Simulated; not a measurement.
LuBi3. A set of calculations on one system.

Space group P6_3/mmc. The cell comes from a database of computed structures, not from a measurement.

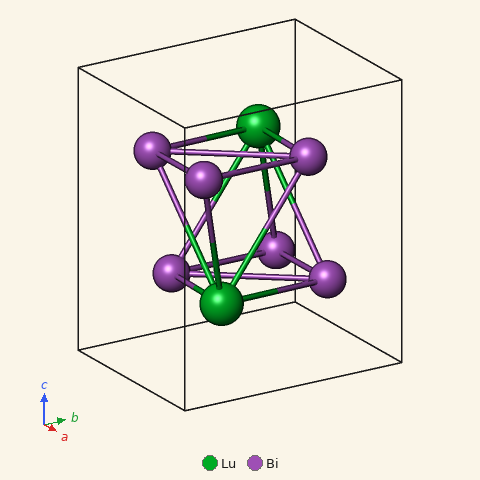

The conventional cell.

Input file:

```
crystal:
  lattice:
    - [6.8230641058, 0.0, 0.0]
    - [-3.4115320529, 5.9089468473, 0.0]
    - [0.0, 0.0, 5.960349]
  atoms:
    - { symbol: Lu, position: [0.66666667, 0.33333333, 0.25] }
    - { symbol: Lu, position: [0.33333333, 0.66666667, 0.75] }
    - { symbol: Bi, position: [0.345833, 0.1729165, 0.75] }
    - { symbol: Bi, position: [0.8270835, 0.1729165, 0.75] }
    - { symbol: Bi, position: [0.8270835, 0.654167, 0.75] }
    - { symbol: Bi, position: [0.654167, 0.8270835, 0.25] }
    - { symbol: Bi, position: [0.1729165, 0.8270835, 0.25] }
    - { symbol: Bi, position: [0.1729165, 0.345833, 0.25] }
basis:
  ecutwfc: 500
  fft_grid_basis: typed
kpoints:
  mp_grid: { grid: [6, 6, 6] }
hamiltonian:
  xc: r2scan
  pseudopotentials: { kind: paw }
scf:
  occupations: { method: gaussian, width: 0.05 }
output:
  forces: true
  stress: true
  eigenvalues: true
  bader: true
  write_density: true
  volumetric_format: npy
  elf: true
```

Launched as:

```sh
dft run input.yaml --threads 2 --pin off --max-ram 4096MiB --backend cpu --events-out ev --progress --plain --runs-dir out
```

The picture shows the conventional cell (a = 6.82 Å, b = 6.82 Å, c = 5.96 Å, α = 90.00°, β = 90.00°, γ = 120.00°).

Theory: DFT r2SCAN, scalar-relativistic, plane waves, PAW.

Core electrons are frozen (PAW), so the maps are meaningful between the atoms, not at the nuclei.

Part 1: Bonding charge

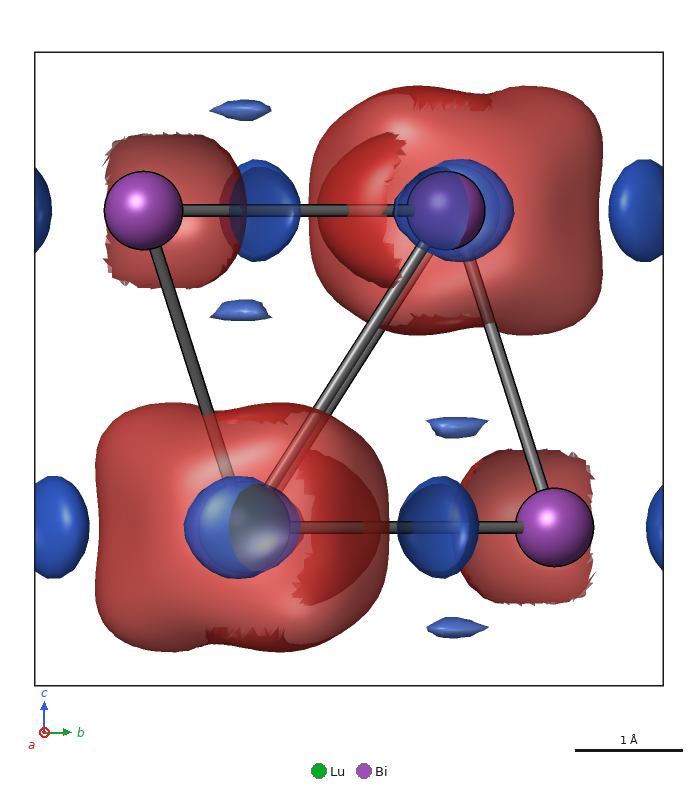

Deformation density (self-consistent density less superposed neutral spherical atoms): blue surfaces at +0.02 and red ones at −0.02 e/Å³, in the conventional cell seen along the a axis (the regions close to the nuclei are left out). Cores are masked to 1.0 Å (Lu) and 0.9 Å (Bi).

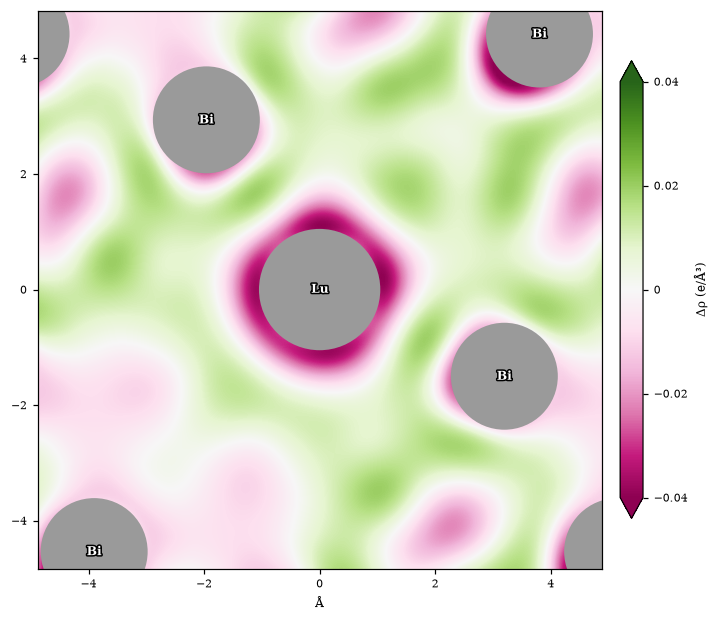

The same field as a map on the (111) plane of the conventional cell, with grey discs over the atomic cores.

Read the map: where is density gained and where lost?

Answer. Bi–Bi (3.28 Å): Δρ is +0.010 e/Å³ at the midpoint (this contact isn't in the plane drawn).
Bi–Lu (3.41 Å): Δρ is +0.013 e/Å³ at the midpoint (this contact isn't in the plane drawn).
Over the whole cell, outside the masked cores, the largest gain, 0.03 e/Å³, lies 1.3 Å from a bismuth nucleus, and the largest loss lies at the edge of the masked cores of Lu and Bi.
In all about 0.16 e an atom is rearranged against the free atoms.
Bader charges: Lu +1.53 and Bi −0.51 e. Among metals such charges hang on how the charge between the atoms is shared out.

Part 2: States by energy

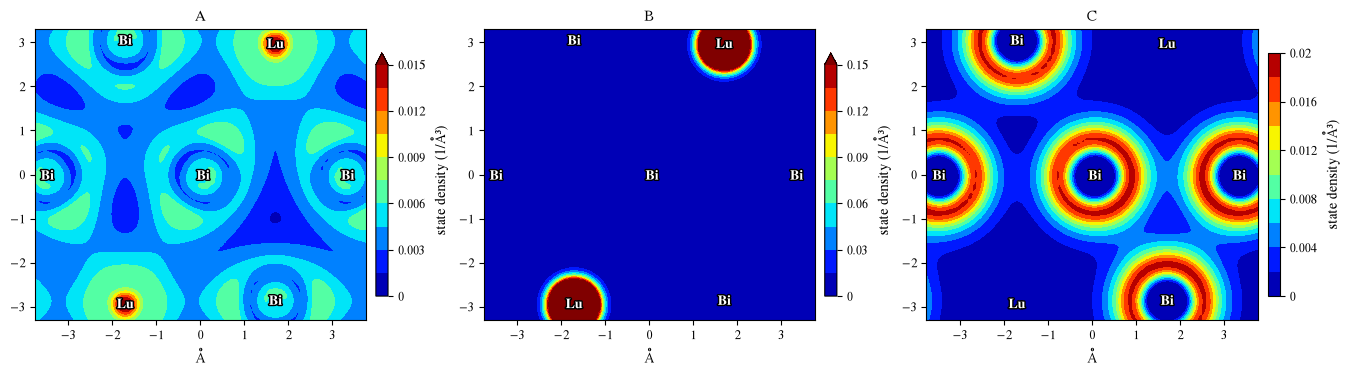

LuBi3: densities of the states in three energy windows, on the (001) plane of the conventional cell.

The windows, about the Fermi level, are −13.7 to −9.7 eV, −6.34 to −6.24 eV and −0.25 to +0.25 eV. Which panel shows which?

Answer. Panel A: −0.25 to +0.25 eV, the states at the Fermi level, mainly Bi 6p (65 %) and Lu 5d (30 %).
Panel B: −6.34 to −6.24 eV, a separate group of bands, mainly Lu 4f (over 95 %).
Panel C: −13.7 to −9.7 eV, a separate group of bands, mainly Bi 6s (85 %) and Bi 6p (10 %).
The characters are Löwdin shares on a minimal set of atomic orbitals. At the bottom of an sp band the diffuse p orbitals of such a set take a share of s-like charge between the atoms, so the p share there is overstated.

Part 3: Change of volume

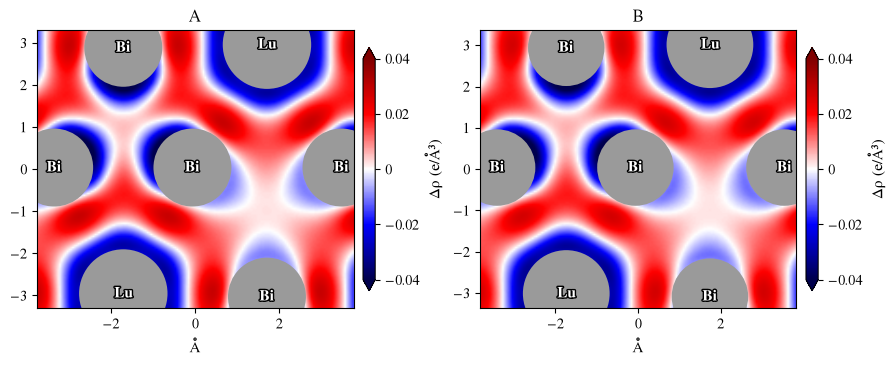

LuBi3: deformation density on the (001) plane of the conventional cell at two volumes, with the same fractional coordinates and one colour scale. Grey discs cover the cores. Panel B has 106 % of the volume of panel A.

What changes between the database cell and the scaled one?

Answer. From A to B, Bi–Bi goes from 3.28 to 3.35 Å, and Δρ at its midpoint stays at +0.010 e/Å³. From A to B, Bi–Lu goes from 3.41 to 3.48 Å, and Δρ at its midpoint stays at +0.013 e/Å³. The pressure is −1.0 GPa in A and −3.8 GPa in B. The rearranged charge is 0.16 e an atom in A and 0.17 e in B. The scaled cell isn't relaxed: forces reach 0.3 eV/Å.

Part 4: Putting it together

The two pressures give a mean stiffness −ΔP/Δln V of about 48 GPa over this range, with the atoms held at their fractional positions.

Time and hardware: 3 timed runs behind this (inputs of 8 atoms) took 97 s to 2 min of wall time each, on 2 threads of Arm Neoverse N1. The hosts were shared, and the program was a development build.
